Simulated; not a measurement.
# P_Ga (0) in a 54-atom cell of GaN (F-43m), part 2 of 2

Aim: the structure, spin and electronic states of P_Ga in GaN (F-43m) with charge 0. The model is a cell of 54 host atoms with 1 Ga taken out and 1 P put in.

Plane-wave PAW DFT, r2SCAN; relaxation and single points of a defect supercell.

So far: Set-up; Relaxation, r2SCAN.

## Step 3: Single point

Level of this step: plane-wave PAW DFT, r2SCAN; single point of a neutral defect supercell on the structure relaxed with r2SCAN; PAW set soft_1.

This run also reports how far each state near the gap is spread.

q0.point/input.yaml reads:

```yaml
crystal:
  checkpoint: "../q0.relax.run"
  host: checkpoint
basis:
  ecutwfc: 500
  xc_grid: 2
hamiltonian:
  xc: r2scan
  pseudopotentials: { kind: paw, paw: { folder: soft_1 } }
kpoints:
  mp_grid: { grid: [2, 2, 2], shift: [0.5, 0.5, 0.5] }
scf:
  occupations: { method: fixed }
  max_iter: 100
output:
  forces: true
  eigenvalues: true
  charged_corrections:
    epsilon: 6.0
    static_epsilon: 10.56
    defect_position: [0.333333, 0.666667, 0.666667]
  eigenstates: { localisation: true }
  populations: true
  band_densities: [{ bands: [v1, v1] }, { bands: [c1, c1] }]
  write_density: true
  write_potential: true
  volumetric_format: npy
  elf: true
checkpoint:
  read: "../q0.relax.run"
  write: "../q0.point.run"
  compress: false
  write_wavefunctions: false
  write_every: 100000
```

Run with:

```sh
$ dft run input.yaml --threads 4 --pin off --max-ram 15073MiB --backend cpu --events-out ev --progress --plain --runs-dir out
```

Numbers of over 12 decimals in the logs are rounded to 6 here.

The log of the run:

```text
[...]
Warning: at least one further symmetry operation maps every atom of the structure, as the run holds it, onto an atom to within 2.53e-5 (fractional), and is not used: no operation is sought that the atoms, as the run holds them, miss by more than 2.00e-5, [...]
crystal.checkpoint: the structure is that of <dir>, a `relax` run, at its step 10: its result, under r2scan at a charge of 0 e; 54 atoms read, 0 with a starting moment; crystal.structure_sha256 for this input is
[...]
Crystal: 54 atoms, lattice volume = 614.353 Å³
Basis set: ecut = 500 eV, 15593 PW (Γ), exchange–correlation on 144×144×144 points (8 copies of the dense FFT grid, shifted against one another)
Bands: 293, of which v1, the nominal top of the filled ones, is band 239 counted from 1 (238 counted from 0)
Symmetry: 1 space group operations
[...]
k-points: 4 of 8 (time reversal used)
[...]
SCF iter   1: F=—  HF=-109726.808984 eV  |F-HF|=—  |Δ(HF+E_count)|=         —  Δρ=2.06e-6  dr2=2.66e-8  dr2_τ=1.34e-9  ethr=1.76e-11  ⟨swp⟩=3.0  Hψ=2876  notcnv=0
[...]
SCF iter   2: F=-109726.808984 eV  HF=-109726.808984 eV  |F-HF|=4.47e-9  |Δ(HF+E_count)|=   6.55e-9  Δρ=1.36e-6  dr2=1.19e-8  dr2_τ=2.45e-10  ethr=5.57e-12  ⟨swp⟩=7.0  Hψ=6214  notcnv=0
SCF 1 converged in 2 iterations: F = -109726.808984 eV  dr2 = 1.19e-8
[...]
SCF converged after 2 iterations
Free energy (F): -109726.808984 eV
[...]
Internal energy: -109726.808984 eV  (E = F + TS)
E sigma→0 (E₀):  -109726.808984 eV
Fermi energy:    12.969139 eV
[...]
--- Forces (eV/Å), atoms counted from 1 ---
  atom   1  Ga     0.00054591     0.00045314     0.00082081
  atom   2  N      0.00029505    -0.00007268    -0.00036996
  [... 10 atoms left out ...]
  atom  13  Ga    -0.00289329    -0.00077990     0.00048985
  [... 4 atoms left out ...]
  atom  18  N     -0.00595459    -0.00041305     0.00129308
  [... 4 atoms left out ...]
  atom  23  Ga     0.00332110    -0.00265858     0.00408692
  [... 1 atom left out ...]
  atom  25  Ga    -0.00090939    -0.00132719    -0.00000105
  [... 4 atoms left out ...]
  atom  30  N     -0.00301178    -0.00470971    -0.00069304
  atom  31  Ga     0.00437726     0.00447583    -0.00238780
  [... 2 atoms left out ...]
  atom  34  N      0.00326557     0.00149289    -0.00521733
  atom  35  P     -0.00880085    -0.01189036    -0.00220992
  atom  36  N      0.00255715     0.00141610     0.00451516
  [... 16 atoms left out ...]
  atom  53  Ga    -0.00280962     0.00347533     0.00429019
  [... 1 atom left out ...]
  max |Σ_I F_I| component: 4.47e-3 eV/Å
--- Band table (eV) ---
[...]
[... further k-points left out ...]
--- Löwdin populations: 54 sites ---
  site symbol       q [e]
     0     Ga     12.1759
     1      N      5.8114
  [... 10 atoms left out ...]
    12     Ga     12.1998
  [... 4 atoms left out ...]
    17      N      5.8106
  [... 4 atoms left out ...]
    22     Ga     12.1975
  [... 1 atom left out ...]
    24     Ga     12.1998
  [... 4 atoms left out ...]
    29      N      5.8106
    30     Ga     12.1975
  [... 2 atoms left out ...]
    33      N      5.8105
    34      P      3.3177
    35      N      5.8085
  [... 16 atoms left out ...]
    52     Ga     12.1975
  [... 1 atom left out ...]
  spilling = 0.002097 (of n_electrons = 478.000000)
--- Band densities, each state counted as filled ---
  window                                       electrons  max residual (eV)  cut levels
  bands: [v1, v1]                               2.000000             1.9e-9           0
  bands: [c1, c1]                               2.000000             2.8e-5           0
```

Elapsed: 57 s, on 4 threads of Arm Neoverse V1, shared host; peak memory 4.2 GiB; 3.7 min of CPU time.

States next to the filling edge at the first k-point, on the run's own zero (eigenstates.tsv). The participation number counts the atoms that a state is spread over, of 54; bands count from 0.

```
spin  band  energy (eV)  occupation  participation  largest share on  share
both   233        8.647        2.00           30.2                N2   0.05
both   234        8.817        2.00           31.9               N38   0.06
both   235        8.817        2.00           31.9               N38   0.06
both   236        9.281        2.00           28.5               N40   0.07
both   237        9.281        2.00           28.5               N44   0.07
both   238       12.011        2.00           50.4               N18   0.03
both   239       13.388        0.00           36.6               P35   0.07
both   240       13.567        0.00           32.2               P35   0.08
both   241       13.568        0.00           32.2               P35   0.08
both   242       13.947        0.00           48.6               P35   0.04
both   243       14.177        0.00           41.8               N36   0.05
```

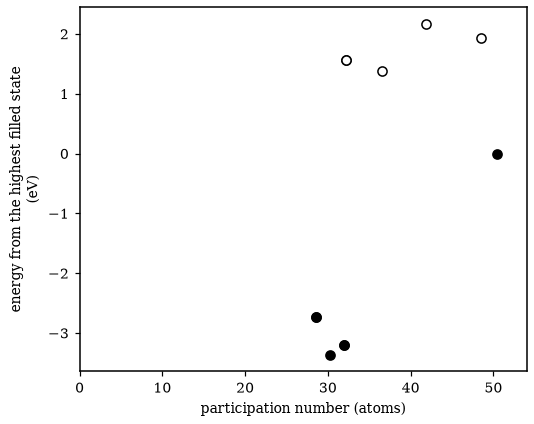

States next to the filling edge at the first k-point: energy against spread. Filled marks are occupied, open marks empty.

Under r2SCAN at the first k-point of a 2×2×2 shifted mesh, the highest filled state is spread over 50 of 54 atoms, and the lowest empty one, 1.38 eV above it, is spread over 37 of 54 atoms.

Valence electrons by atom (Löwdin), nearest atoms first, with the excess over far atoms of the same element, which can also hold differences between inequivalent host sites (the log counts sites from 0):

```csv
atom,distance from the centre (Å),electrons,excess
P35,0.00,3.318,-
N30,1.69,5.811,0.004
N18,1.70,5.811,0.004
N36,1.70,5.808,0.002
N34,1.70,5.811,0.004
Ga31,3.18,12.197,0.020
Ga25,3.18,12.200,0.023
Ga53,3.18,12.197,0.020
```

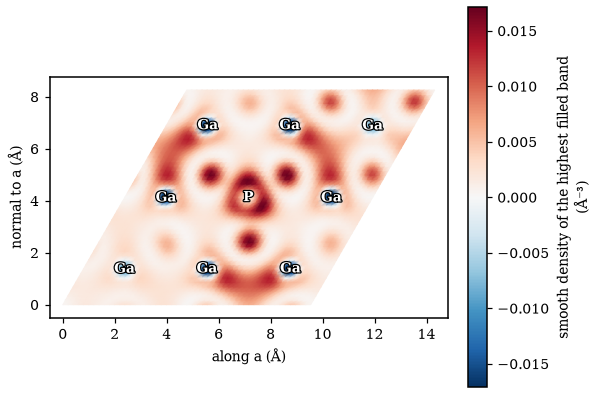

Smooth density of the highest filled band in the ac plane at fractional y = 0.667, through the centre, with atoms of Ga and P within 0.45 Å of it.

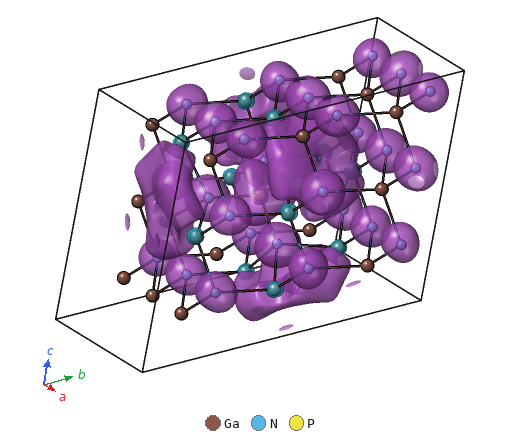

Surfaces of smooth density of the highest filled band = ±0.0071 Å⁻³, which hold about 50 % of the integral of its size. The two colours are the two signs.

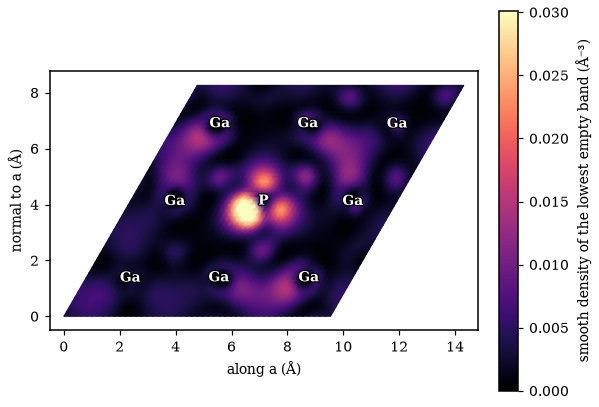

Smooth density of the lowest empty band in the ac plane at fractional y = 0.667, through the centre, with atoms of Ga and P within 0.45 Å of it.

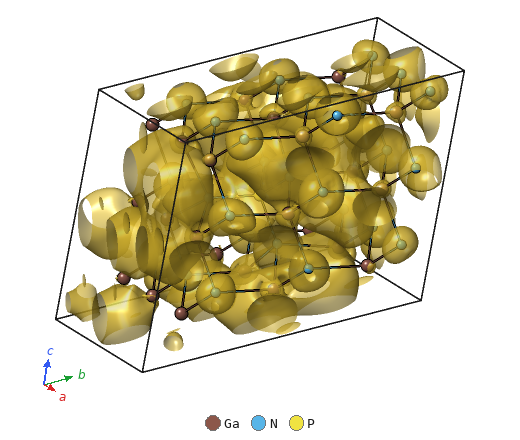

Surface of smooth density of the lowest empty band = 0.0035 Å⁻³, which holds about 70 % of the integral of its size.

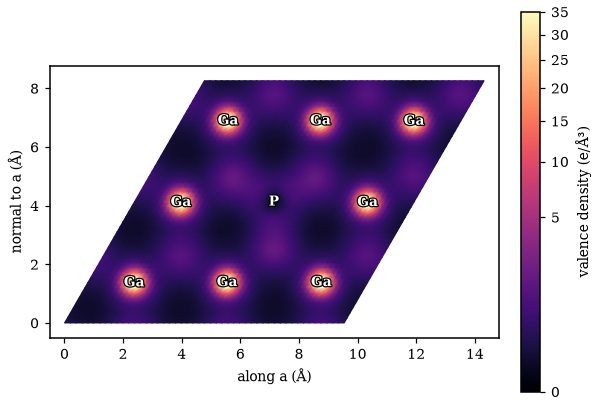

Valence density in the ac plane at fractional y = 0.667, through the centre, with atoms of Ga and P within 0.45 Å of it. It is the smooth field of the valence electrons, not physical close to the nuclei. The colour scale is stretched toward low values.

From the caveats of place-levels on the r2SCAN run of this state at a 2×2×2 shifted mesh, each cut to its opening words:

- charge 0: a band-filling correction moves a carrier to the host's band edge, which changes its energy by -1.511 eV
- charge 0: its alignment with the host at atomic sites is doubtful: the mean over the far sites moves by -0.1694 eV from their farther parts to their nearer, more than [...]

## Step 4: Results

```json
{"charge": "0", "total moment": "none, the run has no spin polarisation", "energy gained in the first finished relaxation of this state as set up": "1.96 eV, from the randomly displaced start", "largest displacement from the ideal sites": "0.25 Å", "neighbours of P35": "N 1.70, N 1.70, N 1.70, N 1.70, Ga 3.18, Ga 3.18, Ga 3.18, Ga 3.18, Ga 3.18, Ga 3.18, Ga 3.18, Ga 3.18, Ga 3.18, Ga 3.19 Å", "move of P35 off its site": "0.00 Å", "highest filled state at the first k-point": "spread over 50 of 54 atoms", "lowest empty state at the first k-point": "1.38 eV above it, spread over 37 of 54 atoms"}
```

In words: At charge 0 the cell relaxes by 1.96 eV from its start (a figure that depends in part on that start) in its first finished relaxation; after the last one (r2SCAN) atoms stand up to 0.25 Å from the ideal sites; at the first k-point the highest filled state is spread over 50 of 54 atoms and the lowest empty one lies 1.38 eV above it. place-levels (r2SCAN) holds charge 0 at 0 μB (lowest) and 2 μB (0.59 eV over the lowest), and puts (+1/0) at 2.17 eV (with band filling) (no change of the lowest state) and (0/−1) at 4.23 eV (with band filling) above the valence top, with a gap of 2.17 eV. The energy fell by 1.960 eV from the randomly displaced start; against the sites as typed, N30 ends farthest off, by 0.25 Å, once the mean shift is taken out. Under r2SCAN at a 2×2×2 shifted mesh, the place-levels run that reads this state adds a band-filling term of -1.51 eV, which it does where it finds carriers beyond a band edge of the host. What this leaves open: r2SCAN makes the gap too small and tends to spread out bound carriers.

[Logs are printed without paths, hosts, clocks, repeated set-up lines and the standing remarks that a program may print on its own settings, such as how far it seeks lower states.]

[Hosts, paths, dates, database ids (printed as entryN), source tags and the programs' standing remarks are cut or masked in the printed files.]

[A defect's name tells the site on which it was built; relaxed atoms can leave that site.]

[For some hosts the program warned that the k-mesh of the response run may be too coarse for force constants and the static dielectric constant; such warnings are not shown here.]
